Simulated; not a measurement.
# SiGe2N: from a guess to a relaxed structure, part 2 of 4

Where does this trial cell of SiGe2N go when cell and atoms are let free, and does the end survive a random kick?

DFT PBE, scalar-relativistic, plane waves, PAW.

## 3. Full relaxation

File input.yaml:

```yaml
crystal:
  lattice:
    - [3.65466973, 0.0, 0.0]
    - [-1.82733486, 3.16503683, 0.0]
    - [0.0, 0.0, 5.45312718]
  atoms:
    - { symbol: Si, position: [0.0, 0.0, 0.0] }
    - { symbol: Ge, position: [0.66666667, 0.33333333, 0.73526126] }
    - { symbol: Ge, position: [0.66666667, 0.33333333, 0.26473874] }
    - { symbol: "N", position: [0.33333333, 0.66666667, 0.5] }
basis:
  ecutwfc: 420
kpoints:
  mp_grid: { grid: [12, 12, 8] }
hamiltonian:
  xc: pbe
scf:
  occupations: { method: gaussian, width: 0.1 }
output:
  forces: true
  stress: true
  eigenvalues: true
relax:
  adjacent_minimum: "off"
  f_tol: 0.01
  max_steps: 80
  cell: { stress_tol: 0.05 }
```

The run is started by

```
$ dft run input.yaml --threads 1 --pin off --max-ram 2560MiB --backend cpu --events-out ev --progress --plain --runs-dir out
```

The program printed:

```text
Warning: RAYON_NUM_THREADS=1 ignored (pool sized by the plan → 1); use --threads N
Engine: dft, x86_64-unknown-linux-gnu
Pseudopotentials: kind: paw
Pseudopotential: Si, paw, valence charge 4, recommended cutoff 420 eV (normal), Si.paw
Pseudopotential: Ge, paw, valence charge 14, recommended cutoff 420 eV (normal), Ge.paw
Pseudopotential: N, paw, valence charge 5, recommended cutoff 420 eV (normal), N.paw
Functional definition: PBE
  parameter kappa = 0.804
  parameter beta = 0.06672455060314922
  exchange = pbe_x(kappa = kappa, mu = beta*pi^2/3)
  correlation = pbe_c(beta = beta)
Crystal: 4 atoms, lattice volume = 63.077 Å³
Basis set: ecut = 420 eV, 1183 PW (Γ), exchange–correlation on 50×50×80 points (8 copies of the dense FFT grid, shifted against one another)
Bands: 23, of which v1, the nominal top of the filled ones, is band 19 counted from 1 (18 counted from 0)
Symmetry: 12 space group operations
Space group: P-6m2 (ITA 187), of the structure as read, at distance tolerance 4.0e-5 Å
k-points: 95 of 1152 (time reversal used)
Non-local potential: Si, projectors of the file, l = 0: 2, l = 1: 2, l = 2: 2
Non-local potential: Ge, projectors of the file, l = 0: 2, l = 1: 2, l = 2: 3, l = 3: 1
Non-local potential: N, projectors of the file, l = 0: 2, l = 1: 2, l = 2: 1
PAW form: soft (Blöchl's): semilocal exchange-correlation on the pseudo side does not see the compensation charge
PAW one-centre angular grid: Si, 110 points (default); XC on 64 Gauss nodes
PAW one-centre angular grid: Ge, 590 points (default); XC on 64 Gauss nodes
PAW one-centre angular grid: N, 110 points (default); XC on 64 Gauss nodes
Initial density: superposition of atomic densities (neutral atoms: chi_scale 0, normalization atom), corrected by the library's trained network
Initial wavefunctions: pseudopotential atomic-orbital guess
Functional: x = pbe(κ = 0.804, μ = 0.2195149727645171), c = pbe(β = 0.06672455060314922)
SCF iter   1: F=—  HF=-9606.099850 eV  |F-HF|=—  |Δ(HF+E_count)|=         —  Δρ=7.78e-3  dr2=5.03e-2  ethr=1.77e-3  ⟨swp⟩=5.1  Hψ=9712  notcnv=0
preconditioner: auto → Kerker (q_TF=auto, 2.496 Å⁻¹)  [metal: Δε(μ)=0.020 eV  Ē_g=18.788 eV  σ=0.100 eV  W_gap=0.11  n_scr=22 (ndim 8)  ℏωp=28.4 eV  f_vac=0.004  D(μ)=2.90/eV (n_scr^D=22)]
SCF iter   2: F=—  HF=-9606.093424 eV  |F-HF|=—  |Δ(HF+E_count)|=   6.43e-3  Δρ=4.25e-3  dr2=2.07e-2  ethr=1.36e-4  ⟨swp⟩=1.0  Hψ=2946  notcnv=0
SCF iter   3: F=—  HF=-9606.089579 eV  |F-HF|=—  |Δ(HF+E_count)|=   3.84e-3  Δρ=7.70e-4  dr2=3.73e-4  ethr=5.61e-5  ⟨swp⟩=2.0  Hψ=2627  notcnv=0
SCF iter   4: F=—  HF=-9606.089520 eV  |F-HF|=—  |Δ(HF+E_count)|=   5.91e-5  Δρ=2.46e-4  dr2=1.08e-4  ethr=1.01e-6  ⟨swp⟩=3.0  Hψ=4138  notcnv=0
SCF iter   5: F=—  HF=-9606.089508 eV  |F-HF|=—  |Δ(HF+E_count)|=   1.19e-5  Δρ=1.26e-4  dr2=1.57e-5  ethr=2.92e-7  ⟨swp⟩=2.0  Hψ=3686  notcnv=0
SCF iter   6: F=—  HF=-9606.089539 eV  |F-HF|=—  |Δ(HF+E_count)|=   3.01e-5  Δρ=6.71e-5  dr2=3.64e-6  ethr=4.24e-8  ⟨swp⟩=2.0  Hψ=3875  notcnv=0
SCF iter   7: F=—  HF=-9606.089541 eV  |F-HF|=—  |Δ(HF+E_count)|=   2.66e-6  Δρ=1.87e-5  dr2=3.07e-7  ethr=9.83e-9  ⟨swp⟩=2.0  Hψ=3922  notcnv=0
SCF iter   8: F=-9606.089542 eV  HF=-9606.089542 eV  |F-HF|=1.21e-8  |Δ(HF+E_count)|=   3.89e-7  Δρ=4.32e-6  dr2=1.22e-8  ethr=2.70e-10  ⟨swp⟩=4.8  Hψ=7912  notcnv=0
SCF 1 converged in 8 iterations: F = -9606.089542 eV  dr2 = 1.22e-8
relax step   1: F+E_penalty+E_count = -9606.08954161 eV  Δ(F+E_penalty+E_count) = +0.000e0 eV  max|allowed force component| = 3.313e-1 eV/Å  Δτ_max = 0.0000 Å  P = -1.775 GPa  Ω = 63.077 Å³  (8 SCF iters, dr2 threshold 1.00e-7 eV, accepted)
Crystal: 4 atoms, lattice volume = 61.595 Å³
Basis set: ecut = 420 eV, 1177 PW (Γ), exchange–correlation on 50×50×80 points (8 copies of the dense FFT grid, shifted against one another)
Initial density: handed on by an earlier stage of this run
Initial wavefunctions: those handed on with the density
iter 1 solved again at ethr=1.24e-4 eV; its pass at ethr=3.10e-3 eV (dr2=4.58e-2 eV) is discarded
SCF iter   1: F=—  HF=-9606.484936 eV  |F-HF|=—  |Δ(HF+E_count)|=         —  Δρ=8.55e-3  dr2=4.63e-2  ethr=1.24e-4  ⟨swp⟩=1.0  Hψ=11823  notcnv=0
preconditioner: auto → Kerker (q_TF=auto, 2.506 Å⁻¹)  [metal: Δε(μ)=0.016 eV  Ē_g=18.899 eV  σ=0.100 eV  W_gap=0.09  n_scr=22 (ndim 8)  ℏωp=28.8 eV  f_vac=0.000  D(μ)=1.74/eV (n_scr^D=10)]
SCF iter   2: F=—  HF=-9606.479572 eV  |F-HF|=—  |Δ(HF+E_count)|=   5.36e-3  Δρ=4.86e-3  dr2=1.58e-2  ethr=1.24e-4  ⟨swp⟩=1.0  Hψ=2185  notcnv=0
SCF iter   3: F=—  HF=-9606.477179 eV  |F-HF|=—  |Δ(HF+E_count)|=   2.39e-3  Δρ=7.89e-4  dr2=7.74e-4  ethr=4.28e-5  ⟨swp⟩=2.0  Hψ=2598  notcnv=0
SCF iter   4: F=—  HF=-9606.477161 eV  |F-HF|=—  |Δ(HF+E_count)|=   1.80e-5  Δρ=2.38e-4  dr2=6.09e-5  ethr=2.09e-6  ⟨swp⟩=2.4  Hψ=3265  notcnv=0
SCF iter   5: F=—  HF=-9606.477183 eV  |F-HF|=—  |Δ(HF+E_count)|=   2.28e-5  Δρ=1.41e-4  dr2=2.03e-5  ethr=1.65e-7  ⟨swp⟩=2.1  Hψ=3499  notcnv=0
SCF iter   6: F=—  HF=-9606.477178 eV  |F-HF|=—  |Δ(HF+E_count)|=   5.40e-6  Δρ=4.53e-5  dr2=1.62e-6  ethr=5.49e-8  ⟨swp⟩=2.0  Hψ=3915  notcnv=0
SCF iter   7: F=-9606.477178 eV  HF=-9606.477178 eV  |F-HF|=4.83e-8  |Δ(HF+E_count)|=   3.74e-7  Δρ=1.33e-5  dr2=1.59e-7  ethr=1.08e-9  ⟨swp⟩=5.1  Hψ=8869  notcnv=0
SCF 2 converged in 7 iterations: F = -9606.477178 eV  dr2 = 1.59e-7
relax step   2: F+E_penalty+E_count = -9606.47717839 eV  Δ(F+E_penalty+E_count) = -3.876e-1 eV  max|allowed force component| = 2.888e-1 eV/Å  Δτ_max = 0.0364 Å  P = -2.250 GPa  Ω = 61.595 Å³  energy of the carried Pulay correction = +1.561e-3 eV  (7 SCF iters, dr2 threshold 4.00e-7 eV, accepted)
Crystal: 4 atoms, lattice volume = 58.004 Å³
Basis set: ecut = 420 eV, 1147 PW (Γ), exchange–correlation on 50×50×80 points (8 copies of the dense FFT grid, shifted against one another)
iter 1 solved again at ethr=1.70e-4 eV; its pass at ethr=3.10e-3 eV (dr2=6.27e-2 eV) is discarded
SCF iter   1: F=—  HF=-9606.768811 eV  |F-HF|=—  |Δ(HF+E_count)|=         —  Δρ=1.02e-2  dr2=6.28e-2  ethr=1.70e-4  ⟨swp⟩=1.0  Hψ=11943  notcnv=0
preconditioner: auto → Kerker (q_TF=auto, 2.531 Å⁻¹)  [metal: Δε(μ)=0.022 eV  Ē_g=19.221 eV  σ=0.100 eV  W_gap=0.12  n_scr=22 (ndim 8)  ℏωp=29.7 eV  f_vac=0.000  D(μ)=1.60/eV (n_scr^D=10)]
SCF iter   2: F=—  HF=-9606.760850 eV  |F-HF|=—  |Δ(HF+E_count)|=   7.96e-3  Δρ=5.93e-3  dr2=2.79e-2  ethr=1.70e-4  ⟨swp⟩=1.0  Hψ=2185  notcnv=0
SCF iter   3: F=—  HF=-9606.756046 eV  |F-HF|=—  |Δ(HF+E_count)|=   4.80e-3  Δρ=1.15e-3  dr2=2.07e-3  ethr=7.55e-5  ⟨swp⟩=2.0  Hψ=2651  notcnv=0
SCF iter   4: F=—  HF=-9606.755886 eV  |F-HF|=—  |Δ(HF+E_count)|=   1.60e-4  Δρ=7.37e-4  dr2=4.77e-4  ethr=5.60e-6  ⟨swp⟩=2.0  Hψ=3296  notcnv=0
SCF iter   5: F=—  HF=-9606.755688 eV  |F-HF|=—  |Δ(HF+E_count)|=   1.98e-4  Δρ=3.03e-4  dr2=5.99e-5  ethr=1.29e-6  ⟨swp⟩=2.0  Hψ=3902  notcnv=0
SCF iter   6: F=—  HF=-9606.755676 eV  |F-HF|=—  |Δ(HF+E_count)|=   1.27e-5  Δρ=8.72e-5  dr2=4.41e-6  ethr=1.62e-7  ⟨swp⟩=2.0  Hψ=3925  notcnv=0
SCF iter   7: F=-9606.755675 eV  HF=-9606.755675 eV  |F-HF|=1.50e-7  |Δ(HF+E_count)|=   5.49e-7  Δρ=2.20e-5  dr2=3.12e-7  ethr=1.08e-9  ⟨swp⟩=4.0  Hψ=10464  notcnv=0
SCF 3 converged in 7 iterations: F = -9606.755675 eV  dr2 = 3.12e-7
relax step   3: F+E_penalty+E_count = -9606.75567512 eV  Δ(F+E_penalty+E_count) = -2.785e-1 eV  max|allowed force component| = 3.729e-1 eV/Å  Δτ_max = 0.0617 Å  P = +2.051 GPa  Ω = 58.004 Å³  energy of the carried Pulay correction = +5.501e-3 eV  (7 SCF iters, dr2 threshold 4.00e-7 eV, accepted)
[... from here on, the SCF cycles and remarks between the steps are left out ...]
relax step   4: F+E_penalty+E_count = -9606.83179302 eV  Δ(F+E_penalty+E_count) = -7.612e-2 eV  max|allowed force component| = 7.931e-2 eV/Å  Δτ_max = 0.0007 Å  P = +1.379 GPa  Ω = 57.821 Å³  energy of the carried Pulay correction = +5.708e-3 eV  (6 SCF iters, dr2 threshold 4.00e-7 eV, accepted)
relax step   5: F+E_penalty+E_count = -9606.85545620 eV  Δ(F+E_penalty+E_count) = -2.366e-2 eV  max|allowed force component| = 6.317e-2 eV/Å  Δτ_max = 0.0200 Å  P = -0.115 GPa  Ω = 58.544 Å³  energy of the carried Pulay correction = +4.894e-3 eV  (7 SCF iters, dr2 threshold 4.00e-7 eV, accepted)
relax step   6: F+E_penalty+E_count = -9606.89190104 eV  Δ(F+E_penalty+E_count) = -3.644e-2 eV  max|allowed force component| = 6.485e-2 eV/Å  Δτ_max = 0.0340 Å  P = -0.274 GPa  Ω = 58.028 Å³  energy of the carried Pulay correction = +5.474e-3 eV  (7 SCF iters, dr2 threshold 4.00e-7 eV, accepted)
relax step   7: F+E_penalty+E_count = -9606.89747669 eV  Δ(F+E_penalty+E_count) = -5.576e-3 eV  max|allowed force component| = 5.226e-2 eV/Å  Δτ_max = 0.0201 Å  P = +0.397 GPa  Ω = 57.418 Å³  energy of the carried Pulay correction = +6.166e-3 eV  (6 SCF iters, dr2 threshold 4.00e-7 eV, accepted)
relax step   8: F+E_penalty+E_count = -9606.90659245 eV  Δ(F+E_penalty+E_count) = -9.116e-3 eV  max|allowed force component| = 4.235e-2 eV/Å  Δτ_max = 0.0249 Å  P = -0.774 GPa  Ω = 57.106 Å³  energy of the carried Pulay correction = +6.523e-3 eV  (7 SCF iters, dr2 threshold 4.00e-7 eV, accepted)
relax step   9: F+E_penalty+E_count = -9606.90347963 eV  Δ(F+E_penalty+E_count) = +3.113e-3 eV  max|allowed force component| = 6.368e-2 eV/Å  Δτ_max = 0.0144 Å  P = +0.226 GPa  Ω = 57.107 Å³  energy of the carried Pulay correction = +6.522e-3 eV  (6 SCF iters, dr2 threshold 4.00e-7 eV, rejected (line search))
relax step  10: F+E_penalty+E_count = -9606.90750753 eV  Δ(F+E_penalty+E_count) = -9.151e-4 eV  max|allowed force component| = 3.571e-2 eV/Å  Δτ_max = 0.0007 Å  P = -0.389 GPa  Ω = 56.935 Å³  energy of the carried Pulay correction = +6.720e-3 eV  (10 SCF iters, accepted)
relax step  11: F+E_penalty+E_count = -9606.90764664 eV  Δ(F+E_penalty+E_count) = -1.391e-4 eV  max|allowed force component| = 1.663e-2 eV/Å  Δτ_max = 0.0034 Å  P = +0.043 GPa  Ω = 56.940 Å³  energy of the carried Pulay correction = +6.713e-3 eV  (6 SCF iters, dr2 threshold 4.00e-7 eV, accepted)
relax step  12: F+E_penalty+E_count = -9606.90802609 eV  Δ(F+E_penalty+E_count) = -3.794e-4 eV  max|allowed force component| = 8.324e-3 eV/Å  Δτ_max = 0.0032 Å  P = +0.008 GPa  Ω = 56.852 Å³  energy of the carried Pulay correction = +6.815e-3 eV  (6 SCF iters, dr2 threshold 2.57e-7 eV, accepted)
relax step  13: F+E_penalty+E_count = -9607.06684688 eV  Δ(F+E_penalty+E_count) = -1.588e-1 eV  max|allowed force component| = 3.518e-2 eV/Å  Δτ_max = 0.0000 Å  P = +2.829 GPa  Ω = 56.852 Å³  stress off target by 7.95e0 GPa  SCF on the basis re-selected at this cell (its energy is not comparable with the rows above)  (10 SCF iters)
relax step  14: F+E_penalty+E_count = -9607.12365377 eV  Δ(F+E_penalty+E_count) = -5.681e-2 eV  max|allowed force component| = 1.002e-1 eV/Å  Δτ_max = 0.0158 Å  P = +1.588 GPa  Ω = 57.205 Å³  energy of the carried Pulay correction = -2.791e-4 eV  (7 SCF iters, dr2 threshold 4.00e-7 eV, accepted)
relax step  15: F+E_penalty+E_count = -9607.16516142 eV  Δ(F+E_penalty+E_count) = -4.151e-2 eV  max|allowed force component| = 1.493e-1 eV/Å  Δτ_max = 0.0382 Å  P = +1.192 GPa  Ω = 57.649 Å³  energy of the carried Pulay correction = -5.902e-4 eV  (7 SCF iters, dr2 threshold 4.00e-7 eV, accepted)
relax step  16: F+E_penalty+E_count = -9607.16749694 eV  Δ(F+E_penalty+E_count) = -2.336e-3 eV  max|allowed force component| = 7.944e-2 eV/Å  Δτ_max = 0.0022 Å  P = -0.019 GPa  Ω = 58.169 Å³  energy of the carried Pulay correction = -1.134e-3 eV  (6 SCF iters, dr2 threshold 4.00e-7 eV, accepted)
relax step  17: F+E_penalty+E_count = -9607.16755392 eV  Δ(F+E_penalty+E_count) = -5.698e-5 eV  max|allowed force component| = 1.894e-2 eV/Å  Δτ_max = 0.0041 Å  P = -0.115 GPa  Ω = 58.371 Å³  energy of the carried Pulay correction = -1.356e-3 eV  (4 SCF iters, dr2 threshold 3.94e-7 eV, accepted)
relax step  18: F+E_penalty+E_count = -9607.16775397 eV  Δ(F+E_penalty+E_count) = -2.001e-4 eV  max|allowed force component| = 1.537e-4 eV/Å  Δτ_max = 0.0007 Å  P = +0.002 GPa  Ω = 58.265 Å³  energy of the carried Pulay correction = -1.237e-3 eV  (5 SCF iters, dr2 threshold 8.57e-8 eV, accepted)
relax step  19: F+E_penalty+E_count = -9607.17254191 eV  Δ(F+E_penalty+E_count) = -4.788e-3 eV  max|allowed force component| = 2.610e-3 eV/Å  Δτ_max = 0.0000 Å  P = +0.116 GPa  Ω = 58.265 Å³  stress off target by 3.51e-1 GPa  SCF on the basis re-selected at this cell (its energy is not comparable with the rows above)  (7 SCF iters)
relax step  20: F+E_penalty+E_count = -9607.17276825 eV  Δ(F+E_penalty+E_count) = -2.263e-4 eV  max|allowed force component| = 1.748e-3 eV/Å  Δτ_max = 0.0028 Å  P = +0.039 GPa  Ω = 58.342 Å³  energy of the carried Pulay correction = -7.140e-5 eV  (5 SCF iters, dr2 threshold 3.07e-7 eV, accepted)
relax step  21: F+E_penalty+E_count = -9607.17276790 eV  Δ(F+E_penalty+E_count) = +3.504e-7 eV  max|allowed force component| = 1.145e-4 eV/Å  Δτ_max = 0.0016 Å  P = -0.004 GPa  Ω = 58.387 Å³  energy of the carried Pulay correction = -1.142e-4 eV  (6 SCF iters, dr2 threshold 3.43e-8 eV, accepted)
iter 1 solved again at ethr=9.63e-8 eV; its pass at ethr=3.10e-3 eV (dr2=3.56e-5 eV) is discarded
SCF iter   1: F=—  HF=-9607.172933 eV  |F-HF|=—  |Δ(HF+E_count)|=         —  Δρ=3.48e-5  dr2=5.91e-8  ethr=9.63e-8  ⟨swp⟩=2.4  Hψ=14465  notcnv=0
preconditioner: auto → Kerker (q_TF=auto, 2.529 Å⁻¹)  [metal: Δε(μ)=0.035 eV  Ē_g=19.381 eV  σ=0.100 eV  W_gap=0.20  n_scr=12 (ndim 8)  ℏωp=29.6 eV  f_vac=0.000  D(μ)=1.74/eV (n_scr^D=4)]
SCF iter   2: F=—  HF=-9607.172889 eV  |F-HF|=—  |Δ(HF+E_count)|=   4.42e-5  Δρ=1.78e-5  dr2=1.48e-8  ethr=1.60e-10  ⟨swp⟩=2.0  Hψ=3949  notcnv=0
SCF iter   3: F=—  HF=-9607.172889 eV  |F-HF|=—  |Δ(HF+E_count)|=   5.91e-7  Δρ=4.58e-6  dr2=5.47e-9  ethr=4.00e-11  ⟨swp⟩=2.1  Hψ=3139  notcnv=0
SCF iter   4: F=—  HF=-9607.172889 eV  |F-HF|=—  |Δ(HF+E_count)|=   3.01e-8  Δρ=1.38e-6  dr2=1.22e-9  ethr=1.48e-11  ⟨swp⟩=2.8  Hψ=3995  notcnv=0
SCF iter   5: F=—  HF=-9607.172889 eV  |F-HF|=—  |Δ(HF+E_count)|=   3.08e-9  Δρ=3.96e-7  dr2=1.37e-10  ethr=3.29e-12  ⟨swp⟩=2.6  Hψ=3956  notcnv=0
SCF iter   6: F=-9607.172889 eV  HF=-9607.172889 eV  |F-HF|=3.64e-12  |Δ(HF+E_count)|=  1.82e-11  Δρ=1.15e-7  dr2=1.29e-11  ethr=1.00e-12  ⟨swp⟩=4.0  Hψ=7783  notcnv=0
SCF 22 converged in 6 iterations: F = -9607.172889 eV  dr2 = 1.29e-11
relax step  22: F+E_penalty+E_count = -9607.17288944 eV  Δ(F+E_penalty+E_count) = -1.215e-4 eV  max|allowed force component| = 1.498e-5 eV/Å  Δτ_max = 0.0000 Å  P = -0.005 GPa  Ω = 58.387 Å³  stress off target by 9.15e-3 GPa  SCF on the basis re-selected at this cell (its energy is not comparable with the rows above)  (6 SCF iters)
basis re-selected at this cell: Δ(F+E_penalty+E_count) = -1.215e-4 eV, ΔP = -0.001 GPa vs the last step (what re-selecting the basis moved, of the pressure what is left beyond the Pulay correction that the steps carried, after the strain that the cell walked since its last selection, with what the two solves' SCF thresholds leave and, on support functions, any second-order correction that the steps lacked; it is no measure of the basis error at this ecutwfc). This SCF's stress stands 9.15e-3 GPa from its target on what of the cell is left free (relax.cell.stress_tol is 5.00e-2 GPa) and its largest allowed force component is 1.50e-5 eV/Å (relax.f_tol is 1.00e-2 eV/Å): within both
SCF converged after 6 iterations
Free energy (F): -9607.172889 eV
Harris-Foulkes:  -9607.172889 eV  (|F-HF|=3.64e-12)
Internal energy: -9607.164165 eV  (E = F + TS)
E sigma→0 (E₀):  -9607.168527 eV
Entropy (-TS):   -0.008725 eV (-2.181 meV/atom)
Fermi energy:    11.141506 eV
--- Per-component energies (eV) ---
  E_band       = -198.164984
  E_kinetic    = 387.012737
  E_local      = -5495.843142  (includes V_loc(G=0)·N_el)
  E_nonlocal   = 903.519732
  E_hartree    = 2446.418988
  E_xc         = -266.186087
  E_vxc        = -251.826324  (∫ρ·V_xc dr)
  E_paw        = -4671.879663  (= ΣΔE_a)
  E_vpaw       = -633.866695  (= ΣTr[D̂ρ^β])
  E_aug_tail   = 0.000881  (compensation charges beyond the density's cutoff)
  E_ewald      = -2910.207610
  E_smearing   = -0.008725  (= −TS)
  E_closure    = 0.000000  (closes the sum)
  Σ components = -9607.172889   (vs F -9607.172889, Δ=0.00e0)
--- Forces (eV/Å), atoms counted from 1 ---
  atom   1  Si    -0.00000000     0.00000000     0.00000000
  atom   2  Ge    -0.00000000    -0.00000000    -0.00001498
  atom   3  Ge    -0.00000000    -0.00000000     0.00001498
  atom   4  N      0.00000000     0.00000000    -0.00000000
  max |Σ_I F_I| component: 4.97e-17 eV/Å
--- Stress (GPa, compression-positive) ---
       -0.009152      -0.000000       0.000000
       -0.000000      -0.009152       0.000000
        0.000000       0.000000       0.003309
  P = ⅓ Tr σ = -0.0050 GPa (-0.050 kbar)
--- Band table (eV; the first three rows and the last of 95) ---
  k-point 0: bands = ["-13.9801", "-13.9420", "-13.9420", "-13.9351", "-13.9351", "-13.9052", "-13.8923", "-13.8923", "-13.8636", "-13.8636", "-6.2973", "-0.7230", "-0.4746", "5.5317", "6.4725", "9.3405", "9.3405", "13.3469", "14.2527", "17.2682", "17.2682", "18.7948", "18.7948"]
  k-point 1: bands = ["-13.9800", "-13.9420", "-13.9420", "-13.9351", "-13.9351", "-13.9053", "-13.8923", "-13.8923", "-13.8636", "-13.8636", "-6.2952", "-1.0510", "-0.0412", "4.8628", "7.1682", "9.3403", "9.3403", "12.8941", "14.6607", "17.2917", "17.2917", "18.6295", "18.6295"]
  k-point 2: bands = ["-13.9797", "-13.9420", "-13.9420", "-13.9351", "-13.9351", "-13.9056", "-13.8922", "-13.8922", "-13.8636", "-13.8636", "-6.2900", "-1.3651", "0.5894", "3.9135", "8.1946", "9.3405", "9.3405", "12.1139", "15.3009", "17.3570", "17.3570", "18.4074", "18.4074"]
  k-point 94: bands = ["-13.9648", "-13.9338", "-13.9268", "-13.9066", "-13.9019", "-13.8988", "-13.8971", "-13.8936", "-13.8916", "-13.8446", "-3.2623", "1.8999", "4.6883", "4.7990", "5.3682", "5.4707", "8.6668", "8.6858", "9.6075", "10.0962", "10.7017", "10.7441", "15.9304"]
--- Relaxed structure (19 steps of the walk, 18 accepted, 3 SCFs on fresh bases) ---
  F+E_penalty+E_count = -9607.17288944 eV   max|allowed force component| = 1.498e-5 eV/Å   (the final SCF, on the basis selected at the relaxed cell)
  cell:  # Å, volume = 58.3875 Å³
    - [3.003430804602491, -2.3723507791813982e-9, 7.419067799107284e-33]
    - [-1.5017154002467297, 2.601047376480669, 7.003221722419758e-33]
    - [1.1069979861093845e-32, 1.8457295120930057e-32, 7.474011473338276]
  atoms:
    - { symbol: Si, position: [1.85037171115518e-17, -9.251858504077114e-18, 2.783509335793093e-19] }
    - { symbol: Ge, position: [0.6666666666666666, 0.3333333333333333, 0.6885013011206205] }
    - { symbol: Ge, position: [0.6666666666666666, 0.3333333333333333, 0.3114986988793795] }
    - { symbol: N, position: [0.3333333333333332, 0.6666666666666665, 0.5] }
```

Run time: 2.8 min. Hardware: 1 thread of Intel Xeon 6975P-C (Granite Rapids), shared host; peak memory 0.49 GiB.

Relaxation path:

| step | energy from step 1 (eV/cell) | largest force component (eV/Å) | pressure (GPa) | volume (Å³) |
| --- | --- | --- | --- | --- |
| 1 | 0.0000 | 0.3313 | -1.78 | 63.08 |
| 2 | -0.3876 | 0.2888 | -2.25 | 61.59 |
| 3 | -0.6661 | 0.3729 | 2.05 | 58.00 |
| 4 | -0.7423 | 0.0793 | 1.38 | 57.82 |
| 5 | -0.7659 | 0.0632 | -0.11 | 58.54 |
| 6 | -0.8024 | 0.0648 | -0.27 | 58.03 |
| 7 | -0.8079 | 0.0523 | 0.40 | 57.42 |
| 8 | -0.8170 | 0.0424 | -0.77 | 57.11 |
| 9 | -0.8139 | 0.0637 | 0.23 | 57.11 |
| 10 | -0.8180 | 0.0357 | -0.39 | 56.93 |
| 11 | -0.8181 | 0.0166 | 0.04 | 56.94 |
| 12 | -0.8185 | 0.0083 | 0.01 | 56.85 |
| 13 | -0.9773 | 0.0352 | 2.83 | 56.85 |
| 14 | -1.0341 | 0.1002 | 1.59 | 57.21 |
| 15 | -1.0756 | 0.1493 | 1.19 | 57.65 |
| 16 | -1.0780 | 0.0794 | -0.02 | 58.17 |
| 17 | -1.0780 | 0.0189 | -0.11 | 58.37 |
| 18 | -1.0782 | 0.0002 | 0.00 | 58.26 |
| 19 | -1.0830 | 0.0026 | 0.12 | 58.26 |
| 20 | -1.0832 | 0.0017 | 0.04 | 58.34 |
| 21 | -1.0832 | 0.0001 | 0.00 | 58.39 |
| 22 | -1.0833 | 0.0000 | 0.00 | 58.39 |

Step 1 is the start. Steps 13, 19, 22 each repeat the geometry before them on a plane-wave basis chosen anew, so the energy can jump there without any move. Step 9 was tried and not accepted.

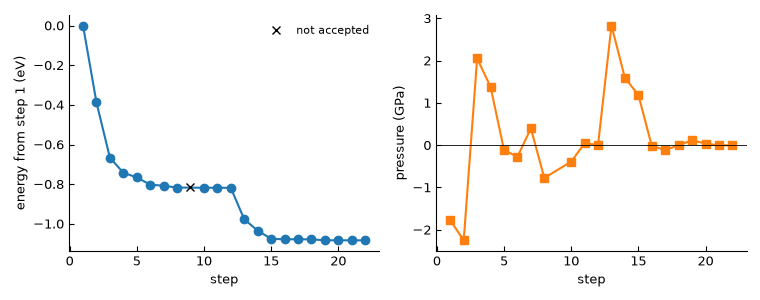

Energy and pressure along the relaxation.

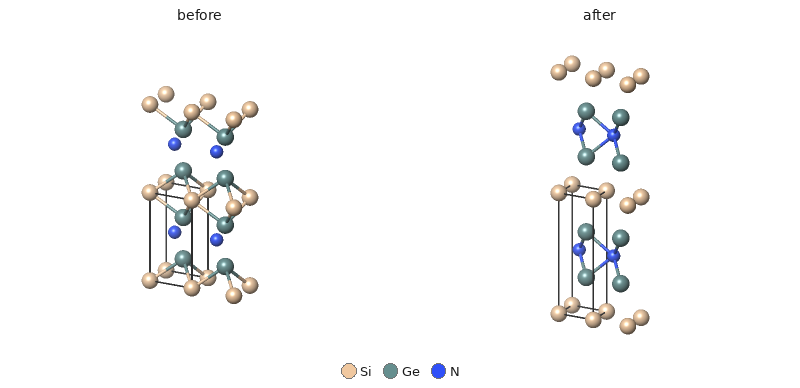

The structure before (left) and after (right) the relaxation, drawn at the same scale.

|  | before | after | change |
| --- | --- | --- | --- |
| a (Å) | 3.655 | 3.003 | -17.8 % |
| b (Å) | 3.655 | 3.003 | -17.8 % |
| c (Å) | 5.453 | 7.474 | +37.1 % |
| volume (Å³/atom) | 15.77 | 14.60 | -7.4 % |
| shortest distance (Å) | 2.469 | 2.234 | -9.5 % |
| space group (0.01 Å) | P-6m2 | P-6m2 | same |

The run keeps the 12 symmetry operations of the start, so it could not have lowered the symmetry.

[end of part 2 of 4]
